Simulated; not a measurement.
## Cost against accuracy in the optics of MgCl2 (model structure)

Settings are changed, step by step, from a base run on MgCl2 (model structure). The cell was made here by substitution or stacking, whether or not such a phase is known.

Main program and level: unnamed code; DFT, PBE, plane-wave PAW, default files, scalar-relativistic, independent-particle optical response without local fields.

## Step 1: The structure

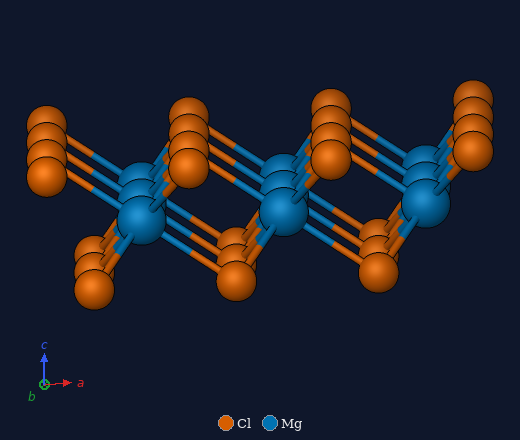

Start, viewed nearly edge on; chlorine orange, magnesium blue. 3×3×1 cells are drawn. Bonds to atoms that aren't drawn are left out. Some periodic images of atoms are drawn too.

The cell holds 3 atoms: 2 Cl and 1 Mg. Its edges and angles: a = 3.828 Å, b = 3.828 Å, c = 29.503 Å, α = 90.0°, β = 90.0°, γ = 60.2°. All Cd replaced by Mg in a single layer of CdCl2. Vacuum lies along c. The height across the vacuum is the one that the program set for its solve, not the one typed.

## Step 2: Relaxation

Spectra hang on bond lengths, so the cell is first brought to its minimum.

This step: DFT, PBE, plane-wave PAW, default files, scalar-relativistic, relaxation.

File input.yaml:

```yaml
crystal:
  lattice:
    - [3.82796419, 0.0, 0.0]
    - [1.9011766, 3.32215699, 0.0]
    - [0.0, 0.0, 18.87396684]
  atoms:
    - { symbol: Cl, position: [0.0, 0.0, 0.57554503] }
    - { symbol: Cl, position: [0.33434183, 0.33098603, 0.42445497] }
    - { symbol: Mg, position: [0.66717091, 0.66549302, 0.5] }
  periodic: [true, true, false]
kpoints:
  mp_grid: { grid: [8, 8, 1] }
scf:
  occupations: { method: fermi_dirac, width: 0.05 }
hamiltonian:
  xc: pbe
  pseudopotentials: { kind: paw }
output:
  forces: true
  stress: true
relax:
  f_tol: 0.02
  max_steps: 50
  cell: {}
```

The run is started by

```sh
$ dft run input.yaml --threads 4 --pin off --max-ram 8192MiB --backend cpu --events-out ev --progress --plain --runs-dir out
```

Numbers of over 12 decimals in the logs are rounded to 6 here.

The log of the run:

```text
[...]
F+E_penalty+E_count = -4088.40673185 eV   max|allowed force component| = 1.243e-3 eV/Å   (the final SCF, on the basis selected at the relaxed cell)
  cell:  # Å, volume = 345.3454 Å³
    - [3.676306, 0.00673032, 0]
    - [1.831696, 3.187337, 0]
    - [0, 0, 29.503338]
  atoms:
    - { symbol: Cl, position: [0.000471062, -0.00120906, 0.366373] }
    - { symbol: Cl, position: [0.333871, 0.332195, 0.273350] }
    - { symbol: Mg, position: [0.667171, 0.665493, 0.319862] }
[key lines of the parts left out:]
SCF converged after 6 iterations
Free energy (F): -4088.406732 eV
Fermi energy:    -5.251469 eV
P = ½ c Tr σ = -0.0338 N/m
```

Run time: 5.2 s. Hardware: 4 threads of AMD EPYC 9R45, shared host; peak memory 0.74 GiB.

With the open boundary the program solves in a cell lengthened to 29.5 Å along the normal; volumes below are of that cell.

Step by step:

```
step  energy less that of the first step (eV)  largest force component (eV/Å)  volume (Å³)
   1                                   0.0000                          0.6038       375.20
   2                                  -0.0769                          0.3244       367.68
   3                                  -0.1121                          0.0224       360.04
   4                                  -0.1269                          0.0165       348.83
   5                                  -0.1280                          0.0013       345.35
  6*                                  -0.1280                          0.0012       345.35
```

Relaxation steps marked * repeat the geometry before them on a plane-wave basis chosen anew for their cell, so energy and pressure can jump there.

Forces are held to the 2 operations that the run works with; a distortion that breaks them can't arise in this run.

```
cell as run  before  after  change
      a (Å)   3.828  3.676  -4.0 %
      b (Å)   3.828  3.676  -4.0 %
      γ (°)   60.22  60.01  -0.3 %
```

The atoms that moved most (Å, along periodic axes as changes of fractional coordinates times the final cell, across vacuum about the mean position):

```
atom     dx      dy      dz  length
 Cl2  0.000   0.004   0.054   0.054
 Cl1  0.000  -0.004  -0.054   0.054
```

Final coordinates:

```xyz
3
Lattice="3.6763 0.0067 0.0000 1.8317 3.1873 0.0000 0.0000 0.0000 29.5033" Properties=species:S:1:pos:R:3
Cl   -0.0005   -0.0039   10.8092
Cl    1.8359    1.0611    8.0647
Mg    3.6717    2.1256    9.4370
```

The relaxation ends with a largest force component of 0.0012 eV/Å.

## Step 3: Spectrum

The spectrum is a sum over vertical transitions between filled and empty bands at the fixed density, so many empty bands are needed.

This step: DFT, PBE, plane-wave PAW, default files, scalar-relativistic, independent-particle optical response without local fields.

File input.yaml:

```yaml
crystal:
  lattice:
    - [3.6763063015, 0.0067303222, 0.0]
    - [1.8316960018, 3.1873374289, 0.0]
    - [0.0, 0.0, 17.74]
  atoms:
    - { symbol: Cl, position: [0.0004710623, -0.0012090596, 0.5773535801] }
    - { symbol: Cl, position: [0.3338707644, 0.332195093, 0.4226464199] }
    - { symbol: Mg, position: [0.6671709133, 0.6654930167, 0.5] }
kpoints:
  mp_grid: { grid: [8, 8, 1] }
scf:
  occupations: { method: fixed }
hamiltonian:
  xc: pbe
  pseudopotentials: { kind: paw }
output:
  optics:
    e_range: [0, 15]
    de: 0.05
    sigma: 0.1
    nscf_kmesh: { grid: [16, 16, 1] }
    bands: { spectra_wanted_up_to: 15 }
```

The log of the run:

```text
[...]
Crystal: 3 atoms, lattice volume = 207.652 Å³
Basis set: ecut = 420 eV, 4075 PW (Γ)
Bands: 16, of which v1, the nominal top of the filled ones, is band 12 counted from 1 (11 counted from 0)
[...]
k-points: 34 of 64
[...]
SCF 1 converged in 8 iterations: F = -4088.406755 eV  dr2 = 1.29e-12
[...]
SCF converged after 8 iterations
Free energy (F): -4088.406755 eV
[...]
Fermi energy:    -5.019049 eV
[...]
(head of the table of spectra)
# eps_inf(xx yy zz) = 1.742738 1.742731 1.683136
# eps_inf_bands = all
# eps_inf_summed_bands(xx yy zz) = 1.730013 1.730006 1.670279
# eps_inf_completed(xx yy zz) = 1.742738 1.742731 1.683136
# k_sum = mesh_cells
# eps2_relative_error = 0.0007
# eps_inf_relative_error = 0.0041
# f_sum_n_eff(xx yy zz) = 13.096459 13.096141 13.056836 of n_electrons = 24.000000
# f_sum_n_eff_momentum_only(xx yy zz) = 16.922131 16.921296 16.874181
# n_bands = 45
# n_bands_set_by = photon_energy
# valid_up_to_ev = 19.700609
# evaluated_top_ev = 96.900000
# all_electron_strengths = true
# band_completion = completed
# lanczos_steps = 8
# wanted_up_to_ev = 15.000000
# change_inside_cells = 0.0004 (estimated)
```

The job ended after 16 s (4 threads; peak memory 1.9 GiB).

Read-outs, printed or worked out from the files:

| Item | Value |
| --- | --- |
| static polarisability along x | 1.049 Å |
| onset (0.5 % absorbance, or the direct gap if higher) | 5.974 eV |
| strongest absorbance peak | 11.08 eV |
| peak absorbance | 20.32 % |
| least direct gap on the mesh | 5.974 eV |
| bands summed | 45 |
| spectra valid up to | 19.70 eV |
| program's estimate of the k-sum error in Im epsilon | 0.07 % |
| electrons in the f-sum | 13.10 |

The absorbance of the free sheet, E ∥ x or y has structure finer than the step of the table below, so its rows give means over 1 eV, whole bins alone (the curve runs from 0 to 15 eV). Peaks (eV: height): 8.4: 18.8, 9.8: 15.8, 11.1: 20.3, 13.8: 9.48.

Table of absorbance of the free sheet, E ∥ x or y by photon energy; means over each step:

```
photon energy (eV)  absorbance of the free sheet, E ∥ x or y (%)
                 5                                             0
                 6                                          1.21
                 7                                          2.50
                 8                                          11.7
                 9                                          12.4
                10                                          13.8
                11                                          16.6
                12                                          9.04
                13                                          7.34
                14                                          6.30
```

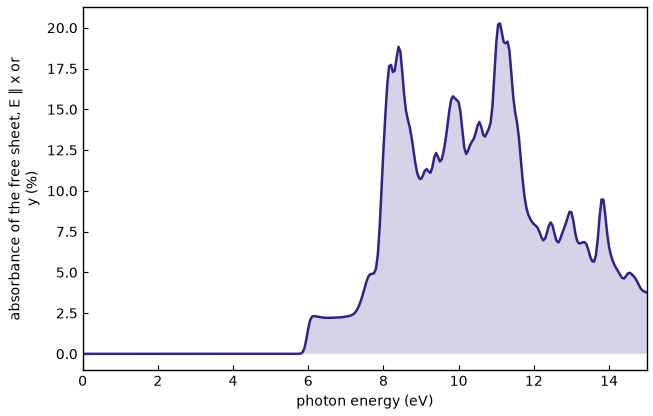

Absorbance of the free sheet, E ∥ x or y against photon energy.

## Step 4: Sum at the mesh points, 15×15×1

Without k·p interpolation the sum runs over the mesh points alone, as most programs do it; it is cheaper and noisier.

Changes to input.yaml since step 3:

```diff
@@ -21,3 +21,4 @@
     sigma: 0.1
-    nscf_kmesh: { grid: [16, 16, 1] }
+    nscf_kmesh: { grid: [15, 15, 1] }
+    kdotp_interpolation: "off"
     bands: { spectra_wanted_up_to: 15 }
```

The log of the run:

```text
[...]
Crystal: 3 atoms, lattice volume = 207.652 Å³
Basis set: ecut = 420 eV, 4075 PW (Γ)
Bands: 16, of which v1, the nominal top of the filled ones, is band 12 counted from 1 (11 counted from 0)
[...]
k-points: 34 of 64
[...]
SCF 1 converged in 8 iterations: F = -4088.406755 eV  dr2 = 1.29e-12
[...]
SCF converged after 8 iterations
Free energy (F): -4088.406755 eV
[...]
Fermi energy:    -5.019049 eV
[...]
(head of the table of spectra)
# eps_inf(xx yy zz) = 1.742786 1.742791 1.683190
# eps_inf_bands = all
# eps_inf_summed_bands(xx yy zz) = 1.730074 1.730079 1.670366
# eps_inf_completed(xx yy zz) = 1.742786 1.742791 1.683190
# k_sum = mesh_points (output.optics.kdotp_interpolation: off)
# eps_inf_relative_error = 0.0020
# f_sum_n_eff(xx yy zz) = 13.099211 13.099442 13.061459 of n_electrons = 24.000000
# f_sum_n_eff_momentum_only(xx yy zz) = 16.922329 16.922439 16.879611
# n_bands = 45
# n_bands_set_by = photon_energy
# valid_up_to_ev = 19.800806
# evaluated_top_ev = 96.650000
# all_electron_strengths = true
# band_completion = completed
# lanczos_steps = 8
# wanted_up_to_ev = 15.000000
```

Wall time 9 s (4 threads); peak memory 1.3 GiB; 34 s of CPU time.

Numbers from this step:

- spectra valid up to: 19.80 eV

The sum runs over mesh points 0.13 Å⁻¹ apart with no interpolation, so peaks are partly noise of the mesh and static values carry its error.

The absorbance of the free sheet has structure finer than the step of the table below, so its rows give means over 1 eV, whole bins alone (the curve runs from 0 to 15 eV). Peaks (eV: height): base run 8.4: 18.8, 9.8: 15.8, 11.1: 20.3, 13.8: 9.48; sum at the mesh points, 15×15×1 8.2: 19.7, 10.0: 17.5, 10.5: 16.5, 11.1: 21.1, 12.2: 9.45, 12.9: 10.1, 13.8: 9.71.

The runs together. Table of absorbance of the free sheet by photon energy; means over each step:

```
photon energy (eV)  base run (%)  sum at the mesh points, 15×15×1 (%)
                 5             0                                    0
                 6          1.21                                 1.19
                 7          2.50                                 2.36
                 8          11.7                                 11.8
                 9          12.4                                 12.4
                10          13.8                                 13.7
                11          16.6                                 16.5
                12          9.04                                 8.98
                13          7.34                                 7.19
                14          6.30                                 6.40
```

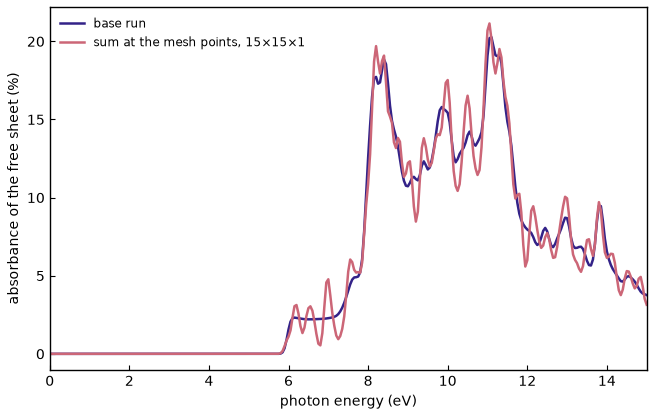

Absorbance of the free sheet against photon energy.

The static polarisability stays at 1.05 Å and the least direct gap stays at 5.97 eV, in 58 % of the base run's time.

## Step 5: Biaxial strain, x +2.0 %, y +2.0 %

How does the response follow a deformation of the cell?

input.yaml, the sections that differ from step 4:

```yaml
crystal:
  lattice:
    - [3.7498324275, 0.0068649287, 0.0]
    - [1.8683299219, 3.2510841774, 0.0]
    - [0.0, 0.0, 17.74]
  atoms:
    - { symbol: Cl, position: [0.0004710623, -0.0012090596, 0.5773535801] }
    - { symbol: Cl, position: [0.3338707644, 0.332195093, 0.4226464199] }
    - { symbol: Mg, position: [0.6671709133, 0.6654930167, 0.5] }
output:
  optics:
    e_range: [0, 15]
    de: 0.05
    sigma: 0.1
    nscf_kmesh: { grid: [14, 14, 1] }
    bands: { spectra_wanted_up_to: 15 }
# kpoints, scf, hamiltonian: as in step 4
```

The log of the run:

```text
[...]
Crystal: 3 atoms, lattice volume = 216.041 Å³
Basis set: ecut = 420 eV, 4235 PW (Γ)
Bands: 16, of which v1, the nominal top of the filled ones, is band 12 counted from 1 (11 counted from 0)
[...]
k-points: 34 of 64
[...]
SCF 1 converged in 8 iterations: F = -4088.387911 eV  dr2 = 6.08e-12
[...]
SCF converged after 8 iterations
Free energy (F): -4088.387911 eV
[...]
Fermi energy:    -5.170158 eV
[...]
(head of the table of spectra)
# eps_inf(xx yy zz) = 1.732946 1.732933 1.667852
# eps_inf_bands = all
# eps_inf_summed_bands(xx yy zz) = 1.720691 1.720678 1.655214
# eps_inf_completed(xx yy zz) = 1.732946 1.732933 1.667852
# k_sum = mesh_cells
# eps2_relative_error = 0.0009
# eps_inf_relative_error = 0.0042
# f_sum_n_eff(xx yy zz) = 13.110903 13.110324 13.053518 of n_electrons = 24.000000
# f_sum_n_eff_momentum_only(xx yy zz) = 16.926506 16.926398 16.827847
# n_bands = 46
# n_bands_set_by = photon_energy
# valid_up_to_ev = 19.853774
# evaluated_top_ev = 96.750000
# all_electron_strengths = true
# band_completion = completed
# lanczos_steps = 8
# wanted_up_to_ev = 15.000000
# change_inside_cells = 0.0004 (estimated)
```

The job ended after 13 s (4 threads; peak memory 1.6 GiB; 51 s of CPU time).

Read-outs, printed or worked out from the files:

- static polarisability along x: 1.035 Å
- onset (0.5 % absorbance, or the direct gap if higher): 5.775 eV
- strongest absorbance peak: 11.05 eV
- peak absorbance: 20.14 %
- least direct gap on the mesh: 5.775 eV
- bands summed: 46
- spectra valid up to: 19.85 eV
- program's estimate of the k-sum error in Im epsilon: 0.09 %
- electrons in the f-sum: 13.11

The atoms keep their fractional positions in the strained cell; they aren't relaxed.

The absorbance of the free sheet has structure finer than the step of the table below, so its rows give means over 1 eV, whole bins alone (the curve runs from 0 to 15 eV). Peaks (eV: height): base run 8.4: 18.8, 9.8: 15.8, 11.1: 20.3, 13.8: 9.48; biaxial strain, x +2.0 %, y +2.0 % 8.3: 17.2, 9.1: 12.6, 11.1: 20.1, 13.7: 8.85.

The runs together. The absorbance of the free sheet by photon energy; means over each step:

```
photon energy (eV)  base run (%)  biaxial strain, x +2.0 %, y +2.0 % (%)
                 5             0                                       0
                 6          1.21                                    1.71
                 7          2.50                                    2.92
                 8          11.7                                    12.6
                 9          12.4                                    11.3
                10          13.8                                    12.8
                11          16.6                                    16.0
                12          9.04                                    7.85
                13          7.34                                    6.92
                14          6.30                                    5.83
```

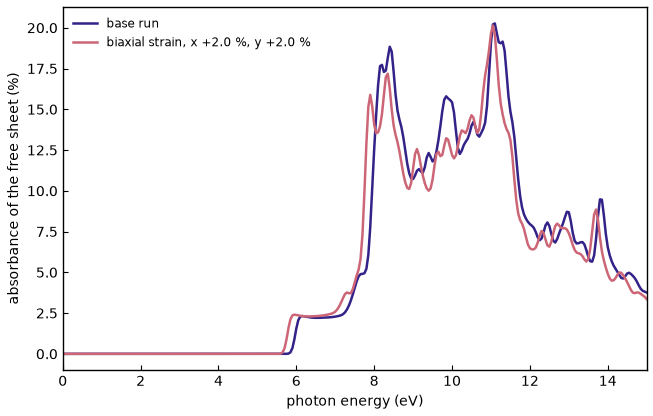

Absorbance of the free sheet against photon energy.

The static polarisability goes from 1.05 to 1.03 Å, the least direct gap goes from 5.97 to 5.78 eV, the onset goes from 5.97 to 5.78 eV and the strongest peak goes from 11.1 to 11.0 eV, at about the same cost.

## Step 6: One more variant

In this try the input is made faulty on purpose, to show what that does.

Changes to input.yaml since step 5:

```diff
@@ -2,4 +2,4 @@
   lattice:
-    - [3.7498324275, 0.0068649287, 0.0]
-    - [1.8683299219, 3.2510841774, 0.0]
+    - [3.6763063015, 0.0067303222, 0.0]
+    - [1.8316960018, 3.1873374289, 0.0]
     - [0.0, 0.0, 17.74]
@@ -13,2 +13,3 @@
   occupations: { method: fixed }
+  max_iter: 60
 hamiltonian:
@@ -21,3 +22,4 @@
     sigma: 0.1
-    nscf_kmesh: { grid: [14, 14, 1] }
+    nscf_kmesh: { grid: [16, 16, 1] }
     bands: { spectra_wanted_up_to: 15 }
+    scheme: cold
```

The log of the run:

```text
Error: YAML parse error: error: line 25 column 13: output.optics.scheme: cold is refused: its kernel is skewed, so a line and its antiresonant partner do not cancel as a pair of levels closes, which can overweight such pairs tenfold and more. Type one of fermi_dirac, gaussian, methfessel_paxton (the default is gaussian). cold is still served as scf.occupations.method
  --> <input>:25:13
   |
23 |     nscf_kmesh: { grid: [16, 16, 1] }
24 |     bands: { spectra_wanted_up_to: 15 }
25 |     scheme: cold
```

The job ended after 0.02 s (4 threads; peak memory 0.031 GiB).

The run ended with an error.

The fault put into the input: cold smearing asked as the line shape (output.optics.scheme = "cold").

The base run's input doesn't have this fault.

## Step 7: Uniaxial strain, x +2.0 %

Deforming the cell changes overlaps and with them gaps and oscillator strengths.

Changes to input.yaml since step 6:

```diff
@@ -2,4 +2,4 @@
   lattice:
-    - [3.6763063015, 0.0067303222, 0.0]
-    - [1.8316960018, 3.1873374289, 0.0]
+    - [3.7498324275, 0.0067303222, 0.0]
+    - [1.8683299219, 3.1873374289, 0.0]
     - [0.0, 0.0, 17.74]
@@ -13,3 +13,2 @@
   occupations: { method: fixed }
-  max_iter: 60
 hamiltonian:
@@ -24,2 +23 @@
     bands: { spectra_wanted_up_to: 15 }
-    scheme: cold
```

The log of the run:

```text
[...]
Crystal: 3 atoms, lattice volume = 211.805 Å³
Basis set: ecut = 420 eV, 4147 PW (Γ)
Bands: 16, of which v1, the nominal top of the filled ones, is band 12 counted from 1 (11 counted from 0)
[...]
k-points: 34 of 64
[...]
SCF 1 converged in 8 iterations: F = -4088.399820 eV  dr2 = 2.13e-12
[...]
SCF converged after 8 iterations
Free energy (F): -4088.399820 eV
[...]
Fermi energy:    -5.072568 eV
[...]
(head of the table of spectra)
# eps_inf(xx yy zz) = 1.739911 1.735497 1.675407
# eps_inf_bands = all
# eps_inf_summed_bands(xx yy zz) = 1.727071 1.722649 1.662320
# eps_inf_completed(xx yy zz) = 1.739911 1.735497 1.675407
# k_sum = mesh_cells
# eps2_relative_error = 0.0007
# eps_inf_relative_error = 0.0042
# f_sum_n_eff(xx yy zz) = 13.064457 13.065302 13.015663 of n_electrons = 24.000000
# f_sum_n_eff_momentum_only(xx yy zz) = 16.876308 16.867243 16.802435
# n_bands = 45
# n_bands_set_by = photon_energy
# valid_up_to_ev = 19.563918
# evaluated_top_ev = 96.650000
# all_electron_strengths = true
# band_completion = completed
# lanczos_steps = 8
# wanted_up_to_ev = 15.000000
# change_inside_cells = 0.0004 (estimated)
```

Run time: 16 s. Hardware: 4 threads; peak memory 1.9 GiB; 61 s of CPU time.

Read-outs, printed or worked out from the files:

```
static polarisability along x                         : 1.045 Å
onset (0.5 % absorbance, or the direct gap if higher) : 5.843 eV
strongest absorbance peak                             : 11.06 eV
peak absorbance                                       : 20.09 %
least direct gap on the mesh                          : 5.843 eV
bands summed                                          : 45
spectra valid up to                                   : 19.56 eV
program's estimate of the k-sum error in Im epsilon   : 0.07 %
electrons in the f-sum                                : 13.06
```

The atoms keep their fractional positions in the strained cell; they aren't relaxed.

The static polarisability goes from 1.05 to 1.04 Å, the least direct gap goes from 5.97 to 5.84 eV, the onset goes from 5.97 to 5.84 eV and the strongest peak stays at 11.1 eV, at about the same cost.

[end of part 1 of 2]

[Logs are printed without paths, hosts, clocks, repeated set-up lines and the standing remarks that a program may print on its own settings, such as how far it seeks lower states.]

[Hosts, paths, dates, database ids (printed as entryN), source tags and the programs' standing remarks are cut or masked in the printed files.]
